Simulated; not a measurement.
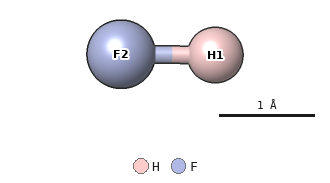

*The input geometry (ball-and-stick view, seen on its broad side; atoms are numbered from 1 in the order of the input).*

## HF: geometry relaxation

The run: geometry relaxation of HF. Method and program: RKS PBE0-D4/def2-TZVP.

Figures and captions count atoms from 1; the log counts them from 0 in places.

**The input**
```yaml
crystal:
  periodic: [false, false, false]
  atoms:
    - {symbol: H, position_ang: [1.300693, -0.392942, 0.257574]}
    - {symbol: F, position_ang: [2.092844, -0.190822, 0.825744]}
basis:
  gaussian: {orbitals: def2-TZVP}
hamiltonian: {xc: pbe0, dispersion: d4}
relax: {f_tol: 0.005, max_steps: 200}
```

Command:
```bash
dft run in.yaml --threads 4 --pin off --events-out ev --progress --plain --max-ram 66560MiB --backend cpu
```

**The program's output**
```
Functional definition: PBE0
  name "PBE0"
  cite "Adamo & Barone, J. Chem. Phys. 110, 6158 (1999) doi:10.1063/1.478522"
  cite "Perdew, Burke & Ernzerhof, Phys. Rev. Lett. 77, 3865 (1996) doi:10.1103/PhysRevLett.77.3865"
  parent pbe
  parameter a = 0.25
  parameter kappa = 0.804
  parameter beta = 0.06672455060314922
  exchange = (1 - a)*pbe_x(kappa = kappa, mu = beta*pi^2/3) + a*exact_x
  correlation = pbe_c(beta = beta)
200 factors; their error is unknown
mean field evaluation 1: about -2730.2406 eV, gradient 3.1e1 eV
mean field evaluation 2: about -2728.6220 eV, gradient 4.8e1 eV
mean field evaluation 4: about -2731.6441 eV, gradient 1.7e-1 eV
mean field evaluation 8: about -2731.6566 eV, gradient 1.7e-3 eV
mean field -2731.65658528 eV, -100.3865279258 hartree, gradient 6.8e-6 eV, S^2 0.000000; 0 other end points of the search recorded, 0 dependent functions left out
the calculation of the forces begins
reference -2731.65659458 eV, -100.3865282673 hartree; 5, 5 occupied and 32, 32 virtual orbitals, 200 factors
relax step   1: F+E_penalty+E_count = -2731.65812335 eV  Δ(F+E_penalty+E_count) = +0.000e0 eV  max|allowed force component| = 2.796e0 eV/Å  Δτ_max = 0.0000 Å  (21 SCF iters, accepted)
these checks for a lower state are left out or cut short: starts, cluster_reference, orbital_swaps, neighbouring_geometries, increment
200 factors; their error is unknown
mean field evaluation 16: about -2731.7916 eV, gradient 1.8e-1 eV
mean field -2731.79167102 eV, -100.3914922350 hartree, gradient 2.5e-5 eV, S^2 0.000000; 0 other end points of the search recorded, 0 dependent functions left out
the calculation of the forces begins
reference -2731.79167972 eV, -100.3914925549 hartree; 5, 5 occupied and 32, 32 virtual orbitals, 200 factors
relax step   2: F+E_penalty+E_count = -2731.79319040 eV  Δ(F+E_penalty+E_count) = -1.351e-1 eV  max|allowed force component| = 8.394e-1 eV/Å  Δτ_max = 0.0285 Å  (24 SCF iters, accepted)
these checks for a lower state are left out or cut short: starts, cluster_reference, orbital_swaps, neighbouring_geometries, increment
200 factors; their error is unknown
mean field -2731.80119846 eV, -100.3918423620 hartree, gradient 2.5e-5 eV, S^2 0.000000; 0 other end points of the search recorded, 0 dependent functions left out
the calculation of the forces begins
reference -2731.80120684 eV, -100.3918426699 hartree; 5, 5 occupied and 32, 32 virtual orbitals, 200 factors
relax step   3: F+E_penalty+E_count = -2731.80271042 eV  Δ(F+E_penalty+E_count) = -9.520e-3 eV  max|allowed force component| = 1.985e-1 eV/Å  Δτ_max = 0.0113 Å  (24 SCF iters, accepted)
these checks for a lower state are left out or cut short: starts, cluster_reference, orbital_swaps, neighbouring_geometries, increment
200 factors; their error is unknown
mean field evaluation 32: about -2731.8016 eV, gradient 1.9e-1 eV
mean field -2731.80160765 eV, -100.3918573995 hartree, gradient 2.5e-5 eV, S^2 0.000000; 0 other end points of the search recorded, 0 dependent functions left out
the calculation of the forces begins
reference -2731.80161611 eV, -100.3918577105 hartree; 5, 5 occupied and 32, 32 virtual orbitals, 200 factors
relax step   4: F+E_penalty+E_count = -2731.80312152 eV  Δ(F+E_penalty+E_count) = -4.111e-4 eV  max|allowed force component| = 8.362e-2 eV/Å  Δτ_max = 0.0029 Å  (25 SCF iters, accepted)
these checks for a lower state are left out or cut short: starts, cluster_reference, orbital_swaps, neighbouring_geometries, increment
200 factors; their error is unknown
mean field -2731.80169879 eV, -100.3918607487 hartree, gradient 2.5e-5 eV, S^2 0.000000; 0 other end points of the search recorded, 0 dependent functions left out
the calculation of the forces begins
reference -2731.80170722 eV, -100.3918610586 hartree; 5, 5 occupied and 32, 32 virtual orbitals, 200 factors
relax step   5: F+E_penalty+E_count = -2731.80321201 eV  Δ(F+E_penalty+E_count) = -9.050e-5 eV  max|allowed force component| = 9.801e-3 eV/Å  Δτ_max = 0.0010 Å  (25 SCF iters, accepted)
these checks for a lower state are left out or cut short: starts, cluster_reference, orbital_swaps, neighbouring_geometries, increment
200 factors; their error is unknown
mean field -2731.80169997 eV, -100.3918607921 hartree, gradient 2.5e-5 eV, S^2 0.000000; 0 other end points of the search recorded, 0 dependent functions left out
the calculation of the forces begins
reference -2731.80170840 eV, -100.3918611022 hartree; 5, 5 occupied and 32, 32 virtual orbitals, 200 factors
relax step   6: F+E_penalty+E_count = -2731.80321326 eV  Δ(F+E_penalty+E_count) = -1.249e-6 eV  max|allowed force component| = 3.826e-5 eV/Å  Δτ_max = 0.0001 Å  (25 SCF iters, accepted)
200 factors; their error is unknown
mean field evaluation 64: about -2731.7890 eV, gradient 1.2e-1 eV
```

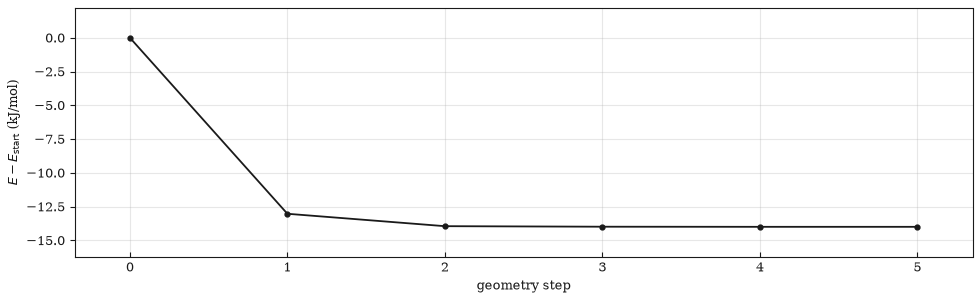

*Progress of the relaxation, step by step (the first geometry is step 0 here and step 1 in the log).*

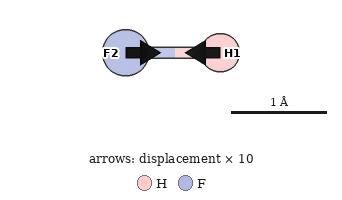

*The starting structure with the displacements as black arrows, magnified 10 times (ball-and-stick view, seen on its broad side). The two geometries are laid on each other by the best rigid fit.*

The largest moves after the best rigid fit, 0.038 Å, are those of H1 and F2. By element the largest moves are H 0.038 Å, F 0.038 Å. Among the contacts that change: H1–F2 0.996 → 0.920 Å. The energy falls by 14.0 kJ/mol in 5 geometry steps. The largest force component goes from 2.8 to under 0.0001 eV/Å. (Atoms are counted from 1 in the order of the input.)

```
mean field -2731.80169997 eV, -100.3918607921 hartree, gradient 2.5e-5 eV, S^2 0.000000; 1 other end points of the search recorded, 0 dependent functions left out
the calculation of the forces begins
reference -2731.80170840 eV, -100.3918611022 hartree; 5, 5 occupied and 32, 32 virtual orbitals, 200 factors
Total energy: -2731.80322170 eV, -100.3919167147 hartree
Atom 0 at     1.330739    -0.385276     0.279124 Å, force     0.000038     0.000010     0.000027 eV/Å
Atom 1 at     2.062798    -0.198488     0.804194 Å, force    -0.000038    -0.000010    -0.000027 eV/Å
Dipole moment:    -0.318924    -0.081375    -0.228748 e Å
```

**Trajectory as extended XYZ (Å, eV, eV/Å), 6 frames, from step=1 to step=6**
```
2
Properties=species:S:1:pos:R:3:forces:R:3 step=1 energy=-2731.65812
H     1.3007   -0.3929    0.2576    2.7958   0.7134   2.0053
F     2.0928   -0.1908    0.8257   -2.7958  -0.7134  -2.0053
2
Properties=species:S:1:pos:R:3:forces:R:3 step=2 energy=-2731.79319
H     1.3233   -0.3872    0.2738    0.8394   0.2142   0.6021
F     2.0702   -0.1966    0.8095   -0.8394  -0.2142  -0.6021
2
Properties=species:S:1:pos:R:3:forces:R:3 step=3 energy=-2731.80271
H     1.3323   -0.3849    0.2803   -0.1985  -0.0507  -0.1424
F     2.0612   -0.1989    0.8030    0.1985   0.0507   0.1424
2
Properties=species:S:1:pos:R:3:forces:R:3 step=4 energy=-2731.80312
H     1.3300   -0.3855    0.2786    0.0836   0.0213   0.0600
F     2.0635   -0.1983    0.8047   -0.0836  -0.0213  -0.0600
2
Properties=species:S:1:pos:R:3:forces:R:3 step=5 energy=-2731.80321
H     1.3308   -0.3853    0.2792   -0.0098  -0.0025  -0.0070
F     2.0627   -0.1985    0.8041    0.0098   0.0025   0.0070
2
Properties=species:S:1:pos:R:3:forces:R:3 step=6 energy=-2731.80321
H     1.3307   -0.3853    0.2791    0.0000   0.0000   0.0000
F     2.0628   -0.1985    0.8042    0.0000   0.0000   0.0000
```

**Key numbers**

```csv
quantity,value
outcome,converged
total energy,−2731.8032 eV
mean-field energy,−2731.8017 eV
dispersion energy,−0.0015 eV
SCF solution under orbital rotations,stable
largest force (length of the vector) at the end,under 0.001 eV/Å
dipole moment,1.93 D
hardware,"4 CPU threads, shared host"
wall time,0.65 s (CPU time 1.7 s)
peak memory,0.69 GiB
```

Hardware used: 4 threads of AMD EPYC 7R13. The machine was shared with other jobs. The program was a development build.
